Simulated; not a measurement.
# TiTe2 (P-3m1): electron–phonon coupling and resistivity, part 4 of 5

Question: is the lattice of TiTe2 (P-3m1) stable, and if so, what are its coupling constant and resistivity?

DFT PBE, scalar-relativistic, plane waves, PAW; PAW set soft_1.

So far, coupling constant λ: step 5 (coupling and resistivity: q 2×2×1, k 6×6×3, scattering 8×8×8) 0.603. Also log mean phonon energy ħω_log (meV): step 5 12.9. The relaxed cell has a = 3.780, c = 6.773 Å (conventional setting).

**6. Electron–phonon run: q 3×3×1, k 6×6×3, scattering 12×12×8 (continued)**

The Eliashberg function α²F has structure finer than the step of the table below, so its rows give means over 2 meV, whole bins alone (the curve runs from 0.129 to 32.8 meV). Peaks (meV: height): α²F 10.4: 0.150, 13.8: 0.342, 15.3: 0.520, 17.6: 0.177, 21.8: 0.122, 24.8: 0.173, 29.2: 0.129; Ti 15.3: 0.404, 18.2: 0.119, 21.8: 0.096, 24.8: 0.136, 29.2: 0.109; Te 10.4: 0.131, 13.8: 0.305, 15.3: 0.115.

Eliashberg function α²F against phonon energy; means over each step:

```csv
phonon energy (meV),α²F,Ti,Te
2,0.00144,2.5e-4,0.00120
4,0.00783,0.00136,0.00646
6,0.0164,0.00304,0.0133
8,0.0286,0.00546,0.0231
10,0.0979,0.0124,0.0855
12,0.107,0.00791,0.0991
14,0.155,0.0216,0.133
16,0.200,0.139,0.0609
18,0.152,0.104,0.0473
20,0.0625,0.0461,0.0164
22,0.0908,0.0705,0.0204
24,0.0984,0.0761,0.0223
26,0.0569,0.0455,0.0114
28,0.0195,0.0165,0.00298
30,0.0983,0.0846,0.0137
```

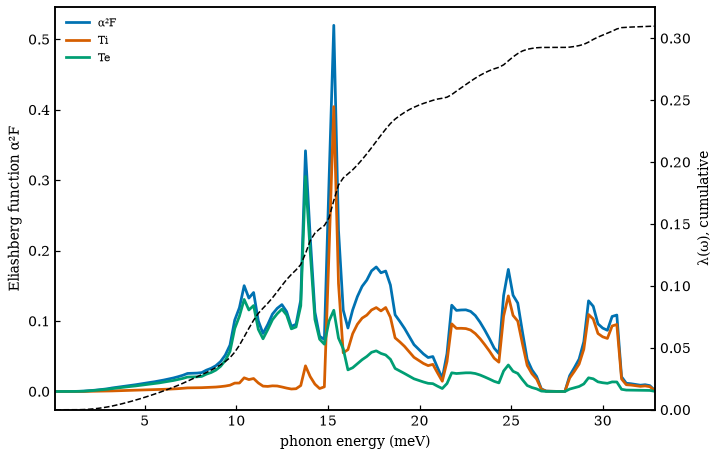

Eliashberg function α²F, plotted against phonon energy. The dashed line is the running λ.

λ by element:

```csv
share in the modes' patterns,λ
Ti,0.1352
Te,0.1746
```

λ by pair of elements:

```csv
motions of the sites of,λ
Ti-Ti,0.3395
Ti-Te,-0.2766
Te-Te,0.2469
```

Largest shares of lambda; single rows converge slowly. Strongest modes:

```csv
q1,q2,q3,star,branch,ħω (meV),λ_q,half width (meV)
0,-0.5,0.375,6,6,15.14,0.8135,0.4354
0,-0.5,0.25,6,6,15.11,0.7515,0.4005
0,-0.5,0.125,6,6,15.08,0.6661,0.3534
0,-0.5,-0.5,3,6,15.16,0.8365,0.4484
0,0.4167,0.25,6,6,15.2,0.4162,0.2243
0,0.4167,0.125,6,6,15.22,0.4111,0.2222
0,0.4167,0.375,6,7,15.26,0.4088,0.222
0,0.4167,-0.5,6,7,15.35,0.399,0.2194
```

300 K. Cumulative share of the conductivity against mean free path:

```csv
mean free path (nm),along x,along z
1.12,0.00282,0.0187
1.26,0.00477,0.0199
1.41,0.00497,0.0204
1.58,0.00545,0.0218
1.78,0.00636,0.0271
2.00,0.0106,0.0714
2.24,0.0182,0.0961
2.51,0.0295,0.143
2.82,0.0587,0.214
3.16,0.1,0.235
3.55,0.219,0.314
3.98,0.364,0.397
4.47,0.487,0.540
5.01,0.552,0.608
5.62,0.596,0.653
6.31,0.686,0.734
7.08,0.826,0.781
7.94,0.927,0.806
8.91,0.967,0.816
10,0.992,0.852
11.2,0.999,0.902
```

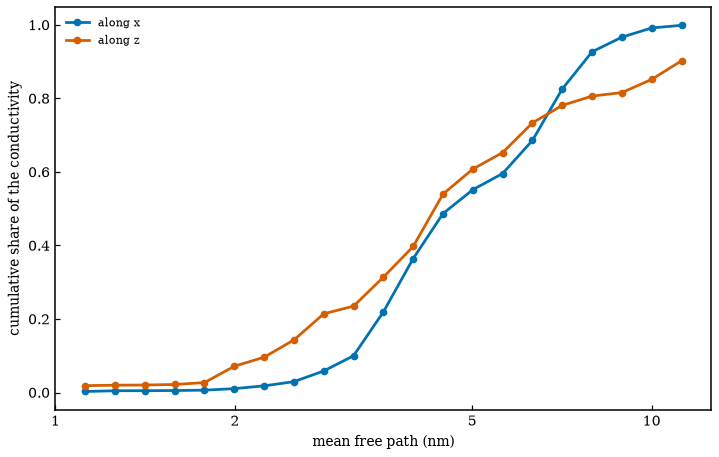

Cumulative share of the conductivity, plotted against mean free path.

Resistivity by mesh:

```csv
mesh,T (K),mean rho (μΩ cm)
12x12x8,20,0.3718
12x12x8,300,104.8
12x12x8,800,210.4
6x6x4,20,0.3491
6x6x4,300,142
6x6x4,800,327.8
```

Rigid bands, phonons held. Density of states per spin and coupling constant against shift of the Fermi level:

```csv
shift of the Fermi level (eV),N (states/eV a spin),λ
-0.08,0.558,0.267
-0.06,0.588,0.272
-0.04,0.661,0.287
-0.02,0.950,0.322
0.00,0.743,0.310
0.02,0.759,0.318
0.04,0.736,0.322
0.06,0.753,0.335
0.08,0.810,0.364
```

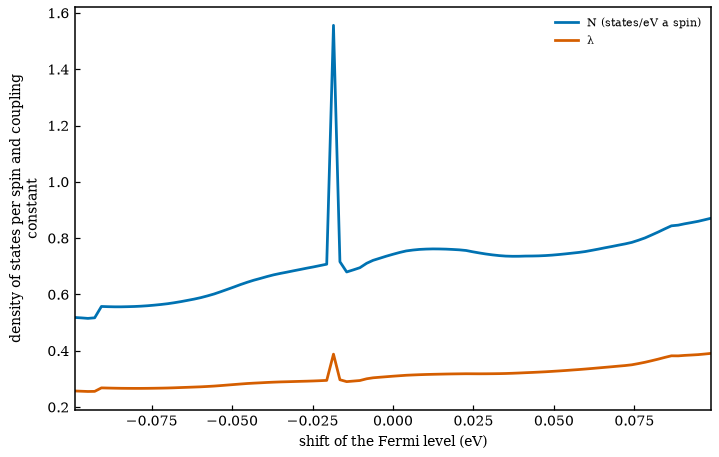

Density of states per spin and coupling constant, plotted against shift of the Fermi level.

Table of share of the Fermi-level states by lambda of a state:

```csv
lambda of a state,share of the Fermi-level states
0.181,4.0e-4
0.199,0.0066
0.218,0.380
0.237,0.129
0.255,1.0e-4
0.274,1.0e-4
0.293,0.0038
0.311,0.0135
0.330,0.0092
0.348,0.106
0.367,0.0904
0.386,0.0569
0.404,0.0307
0.423,0.0507
0.441,0.0332
0.460,0.0017
0.479,0.0181
0.497,0.0174
0.516,0.0332
0.535,0.0157
0.553,0.002
0.572,7.0e-4
0.590,0
0.609,0
```

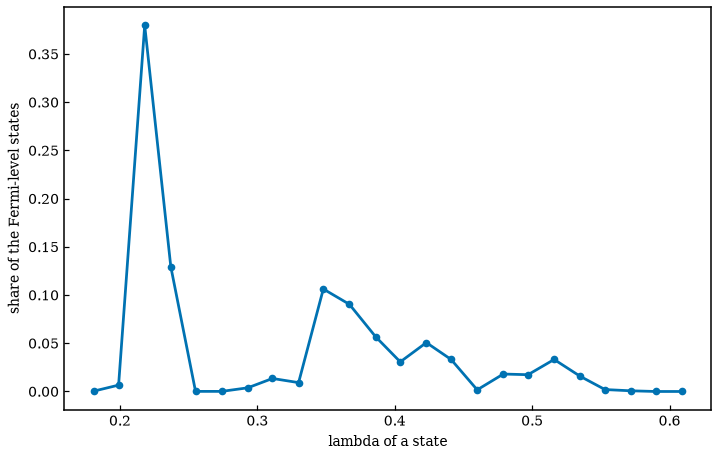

Share of the Fermi-level states against lambda of a state.

No LO-TO term; unit eigenvectors of the mass-weighted matrix. Modes at Γ, with each element's share of the kinetic energy:

```csv
mode,frequency (cm⁻¹),symmetry,Ti %,Te %
1,0.0,unnamed,16,84
2,0.0,unnamed,16,84
3,0.0,unnamed,16,84
4,94.2,Eg,0,100
5,94.2,Eg,0,100
6,134.9,A1g,0,100
7,170.1,Eu,84,16
8,170.1,Eu,84,16
9,263.5,A2u,84,16
```

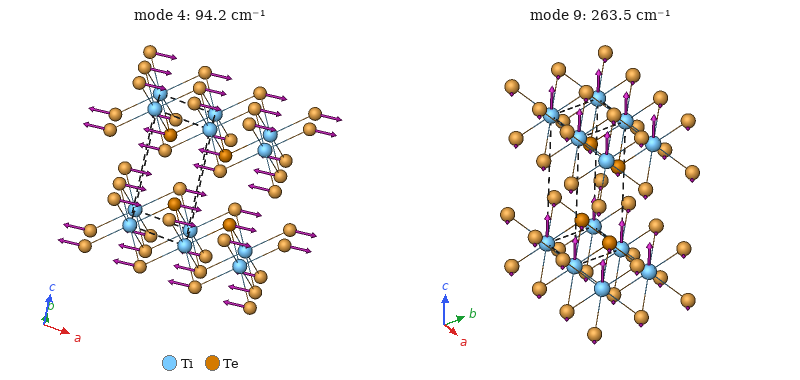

Displacement patterns of modes 4 and 9 at Γ; arrows are exaggerated. 2×1×1 cells are drawn. Some periodic images of atoms are drawn too.

Harmonic mean-square displacement, third of the trace. U eq, by row:

```csv
T (K),Ti1 U_eq (Å²),Te2 U_eq (Å²),Te3 U_eq (Å²)
0,0.00246,0.00149,0.00149
100,0.00434,0.00326,0.00326
300,0.01101,0.00898,0.00898
600,0.02161,0.0178,0.0178
```

By its own test the run is not converged in the mesh. λ = 0.310 and 105 μΩ cm at 300 K, against 0.603 and 116 in the run with q 2×2×1, k 6×6×3, scattering 8×8×8 (-48.7 % and -9.7 %). The run's own test puts 65 % between its two finest meshes on the component of the resistivity at 300 K that moves most, more than that change. By the run's own test λ moves by 9 % between its two finest scattering meshes.

**7. Electron–phonon run: finite displacements, step 0.005 Å**

Finite displacements in a supercell are the other road to force constants and couplings; here with the base functional.

input.yaml

```yaml
crystal:
  lattice:
    - [3.7801021787, 0.0, 0.0]
    - [-1.8900510893, 3.2736645157, 0.0]
    - [0.0, 0.0, 6.7728417163]
  atoms:
    - { symbol: Ti, position: [0.0, 0.0, 0.0] }
    - { symbol: Te, position: [0.6666666667, 0.3333333333, 0.2541967521] }
    - { symbol: Te, position: [0.3333333333, 0.6666666667, 0.7458032479] }
kpoints:
  mp_grid: { grid: [6, 6, 3] }
hamiltonian:
  xc: pbe
  pseudopotentials: { kind: paw, paw: { folder: soft_1 } }
scf:
  occupations: { method: methfessel_paxton, width: 0.2 }
output:
  eigenvalues: true
phonons:
  method: fd
  supercell: [2, 2, 1]
  temperatures: { t_max: 1000, t_step: 50 }
  qpath:
    path:
      - [[0.0, 0.0, 0.0], [0.5, 0.0, 0.0], [0.33333333, 0.33333333, 0.0], [0.0, 0.0, 0.0], [0.0, 0.0, 0.5], [0.5, 0.0, 0.5], [0.33333333, 0.33333333, 0.5], [0.0, 0.0, 0.5]]
      - [[0.5, 0.0, 0.5], [0.5, 0.0, 0.0]]
      - [[0.33333333, 0.33333333, 0.5], [0.33333333, 0.33333333, 0.0]]
    npoints: 10
  electrical_resistivity:
    mesh: [8, 8, 8]
    temperatures: [20.0, 50.0, 77.0, 100.0, 150.0, 200.0, 300.0, 400.0, 600.0, 800.0]
  superconductivity: { mesh: [8, 8, 8], eliashberg_equations: false }
  electron_occupations: "off"
  amplitude: 0.005
```

Started as:

```console
> dft run input.yaml --threads 4 --pin off --max-ram 12288MiB --backend cpu --events-out ev --progress --plain --runs-dir out
```

Numbers of over 12 decimals in the logs are rounded to 6 here.

The log of the run:

```text
[...]
Crystal: 12 atoms, lattice volume = 335.250 Å³
Basis set: ecut = 420 eV, 6539 PW (Γ), exchange–correlation on 108×108×96 points (8 copies of the dense FFT grid, shifted against one another)
Bands: 108, of which v1, the nominal top of the filled ones, is band 88 counted from 1 (87 counted from 0)
Symmetry: 48 space group operations
k-points: 7 of 27
[...]
SCF iter   1: F=—  HF=-65847.466374 eV  |F-HF|=—  |Δ(HF+E_count)|=         —  Δρ=1.79e-7  dr2=8.48e-11  ethr=1.42e-12  ⟨swp⟩=3.6  Hψ=1958  notcnv=0
[...]
SCF iter   2: F=-65847.466374 eV  HF=-65847.466374 eV  |F-HF|=7.28e-11  |Δ(HF+E_count)|=    0.00e0  S|Δr|=    0.00e0  Δρ=1.52e-7  dr2=8.66e-11  ethr=1.00e-12  ⟨swp⟩=4.0  Hψ=2248  notcnv=0
SCF 1 converged in 2 iterations: F = -65847.466374 eV  dr2 = 8.66e-11
[...]
Symmetry: 2 space group operations
k-points: 10 of 27 (time reversal used)
[...]
SCF iter   7: F=-65847.466303 eV  HF=-65847.466303 eV  |F-HF|=1.46e-11  |Δ(HF+E_count)|=  1.02e-10  S|Δr|=    0.00e0  Δρ=7.90e-8  dr2=1.88e-11  ethr=1.00e-12  ⟨swp⟩=6.2  Hψ=4993  notcnv=0
SCF 2 converged in 7 iterations: F = -65847.466303 eV  dr2 = 1.88e-11
[...]
SCF iter   7: F=-65847.466514 eV  HF=-65847.466514 eV  |F-HF|=0.00e0  |Δ(HF+E_count)|=  2.91e-11  S|Δr|=    0.00e0  Δρ=4.65e-8  dr2=9.47e-12  ethr=1.00e-12  ⟨swp⟩=6.0  Hψ=4579  notcnv=0
SCF 3 converged in 7 iterations: F = -65847.466514 eV  dr2 = 9.47e-12
[...]
SCF iter   4: F=-65847.466094 eV  HF=-65847.466094 eV  |F-HF|=1.46e-11  |Δ(HF+E_count)|=  2.91e-11  S|Δr|=    0.00e0  Δρ=4.48e-8  dr2=9.16e-12  ethr=1.00e-12  ⟨swp⟩=5.0  Hψ=4873  notcnv=0
SCF 4 converged in 4 iterations: F = -65847.466094 eV  dr2 = 9.16e-12
Crystal: 3 atoms, lattice volume = 83.812 Å³
Basis set: ecut = 420 eV, 1619 PW (Γ), exchange–correlation on 54×54×96 points (8 copies of the dense FFT grid, shifted against one another)
Bands: 27, of which v1, the nominal top of the filled ones, is band 22 counted from 1 (21 counted from 0)
Symmetry: 12 space group operations
k-points: 17 of 108
[...]
SCF iter   1: F=—  HF=-16464.831385 eV  |F-HF|=—  |Δ(HF+E_count)|=         —  Δρ=1.35e-1  dr2=4.44e1  ethr=3.10e-3  ⟨swp⟩=5.8  Hψ=1935  notcnv=0
[...]
SCF iter  11: F=-16461.866593 eV  HF=-16461.866593 eV  |F-HF|=2.18e-11  |Δ(HF+E_count)|=  6.55e-11  S|Δr|=    0.00e0  Δρ=1.53e-7  dr2=3.29e-11  ethr=1.00e-12  ⟨swp⟩=2.1  Hψ=902  notcnv=0
SCF 5 converged in 11 iterations: F = -16461.866593 eV  dr2 = 3.29e-11
[...]
SCF converged after 2 iterations
[...]
Free energy (F): -65847.466374 eV
[...]
Internal energy: -65847.452266 eV  (E = F + TS)
E sigma→0 (E₀):  -65847.462847 eV
Entropy (-TS):   -0.014107 eV (-1.176 meV/atom)
Fermi energy:    9.541144 eV
[...]
--- Forces (eV/Å), atoms counted from 1 ---
  atom   1  Ti    -0.00000000    -0.00000000     0.00000000
  atom   2  Te    -0.00000000    -0.00000000    -0.07277942
  atom   3  Te     0.00000000     0.00000000     0.07277942
  atom   4  Ti     0.00000000     0.00000000     0.00000000
  atom   5  Te    -0.00000000    -0.00000000    -0.07277942
  atom   6  Te     0.00000000     0.00000000     0.07277942
  atom   7  Ti     0.00000000    -0.00000000     0.00000000
  atom   8  Te    -0.00000000    -0.00000000    -0.07277942
  atom   9  Te     0.00000000     0.00000000     0.07277942
  atom  10  Ti     0.00000000     0.00000000     0.00000000
  atom  11  Te    -0.00000000    -0.00000000    -0.07277942
  atom  12  Te     0.00000000     0.00000000     0.07277942
  max |Σ_I F_I| component: 4.86e-17 eV/Å
--- Band table (eV; the first three rows and the last of 7) ---
  k-point 0: bands = [... 84 lower, 8.6171, 9.5909, 9.5909, 9.5909, 9.7467, 9.9144, 9.9897, 9.9897, ... 16 higher]
  k-point 1: bands = [... 84 lower, 8.8805, 8.8805, 9.4495, 9.4495, 9.4495, 9.9849, 9.9849, 10.4573, ... 16 higher]
  k-point 2: bands = [... 84 lower, 8.3751, 8.7661, 9.3489, 9.5608, 9.6691, 9.8486, 10.2988, 10.2988, ... 16 higher]
  k-point 6: bands = [... 84 lower, 8.0967, 8.5022, 8.5022, 8.5022, 10.1637, 10.1637, 10.1637, 10.5789, ... 16 higher]
--- Phonons: 3 displaced members + reference (amplitude 0.005 Å, Σ member SCF iterations 18) ---
  symmetry images taken by strict's conditions (phonons.symmetry_images: auto; settled by the scattering of the electrons by the phonons, which is asked for)
  ASR residual: 4.614e-4 → 0.000e0 eV/Å²; symmetrization residual: 4.041e-5 eV/Å²
  largest component of a force at the reference: 7.3e-2 eV/Å
  ASR residual per site (eV/Å²): 4.61e-4 1.25e-4 1.25e-4
  Γ frequencies (cm⁻¹): 0.00 0.00 0.00 94.20 94.20 134.88 170.06 170.06 263.46
[...]
--- Electrical resistivity: potentials and phonons of a 2×2×1 supercell ---
[...]
at the Fermi level of each mesh (of a tensor a third of its trace):
[...]
8×8×8                     2.6982              2.2598    0.6033    2.0253          12.926
          4×4×4                     0.6626              1.5575    0.1596    0.2422          14.561
  resistivity on the deck's mesh, µΩ·cm:
[...]
20.00     2.1069e-1              no     1.5454e-1     1.5454e-1     3.2298e-1       5.6839e-1         2.2581e-1
     50.00      8.0222e0              no      7.1459e0      7.1459e0      9.7748e0        1.2162e1          7.6833e0
     77.00      2.1498e1              no      1.9534e1      1.9534e1      2.5425e1        2.6711e1          2.0189e1
    100.00      3.3628e1              no      3.0443e1      3.0443e1      3.9998e1        3.8862e1          3.1477e1
    150.00      5.7536e1              no      5.1617e1      5.1617e1      6.9373e1        6.3183e1          5.3720e1
    200.00      7.8914e1              no      7.0541e1      7.0541e1      9.5658e1        8.5163e1          7.3567e1
    300.00      1.1596e2              no      1.0384e2      1.0384e2      1.4019e2        1.2469e2          1.0785e2
    400.00      1.4892e2              no      1.3398e2      1.3398e2      1.7880e2        1.6027e2          1.3835e2
    600.00      2.0371e2              no      1.8501e2      1.8501e2      2.4110e2        2.2286e2          1.8863e2
    800.00      2.4663e2              no      2.2590e2      2.2590e2      2.8810e2        2.7656e2          2.2791e2
[...]
vibrations of 4 cells: unjudged by the run; compare a larger repeat
[...]
--- Superconductivity: potentials and phonons of a 2×2×1 supercell ---
[...]
mesh         λ    ħω_log (meV)  μ* declared at (meV)
          8×8×8    0.6033          12.926               14.471
          4×4×4    0.1596          14.561               16.975
  λ by the species' shares of the modes' patterns: Ti 0.1888, Te 0.4146
[...]
0.08      4.258         4.390             -             -             -             -              -
      0.10      3.489         3.587             -             -             -             -              -
      0.12      2.788         2.860             -             -             -             -              -
      0.13      2.465         2.526             -             -             -             -              -
      0.14      2.162         2.213             -             -             -             -              -
      0.16      1.616         1.652             -             -             -             -              -
      0.20      0.781         0.796             -             -             -             -              -
[...]
vibrations of 4 cells: unjudged by the run; compare a larger repeat
[...]
```

It took 53 s on 4 threads of Arm Neoverse V1, shared host; peak memory 1.2 GiB; 3.3 min of CPU time.

Numbers from this step:

```
zero point energy                    : 0.06984 eV/cell
Debye temperature (second moment)    : 253 K
resistivity at 300 K                 : 116 μΩ cm, mean of the axes
coupling constant λ                  : 0.6033
density of states at the Fermi level : 2.698 states/eV a spin and cell
log mean phonon energy ħω_log        : 12.93 meV
transport coupling constant λ_tr     : 2.29, 2.29, 1.495 (xx, yy, zz)
Drude plasma energy                  : 2.481, 2.481, 1.735 eV (xx, yy, zz)
resistivity times mean free path     : 35.58, 35.58, 53.74 × 10⁻¹⁶ Ω m² (xx, yy, zz)
second-moment phonon energy ħω₂      : 14.47 meV
```

Phonon-limited, linearised Boltzmann equation on a 8x8x8 mesh. Table of resistivity by temperature; values in μΩ cm:

```csv
temperature (K),along x,along z
20,0.154,0.323
50,7.15,9.78
77,19.5,25.4
100,30.4,40
150,51.6,69.4
200,70.5,95.7
300,104,140
400,134,179
600,185,241
800,226,288
```

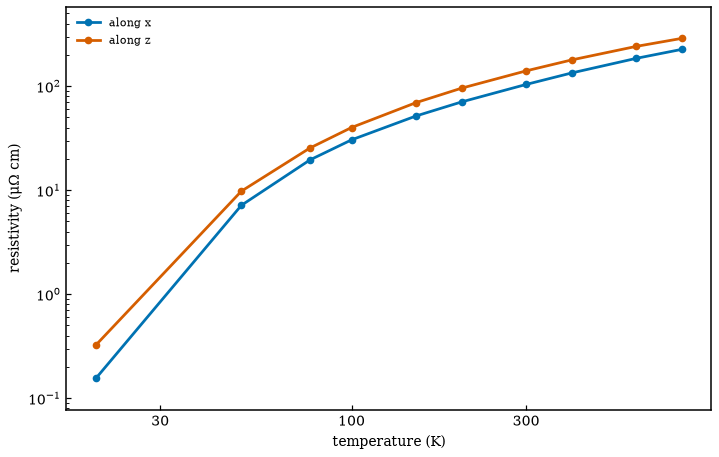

Resistivity against temperature.

By its own test the run is not converged in the mesh. λ = 0.603 and 116 μΩ cm at 300 K, against 0.603 and 116 in the run with q 2×2×1, k 6×6×3, scattering 8×8×8 (-0.0 % and +0.0 %). By the run's own test λ moves by 74 % between its two finest scattering meshes.

(Continued in part 5 of 5.)

[Logs are printed without paths, hosts, clocks, repeated set-up lines and the standing remarks that a program may print on its own settings, such as how far it seeks lower states.]

[Hosts, paths, dates, database ids (printed as entryN), source tags and the programs' standing remarks are cut or masked in the printed files.]
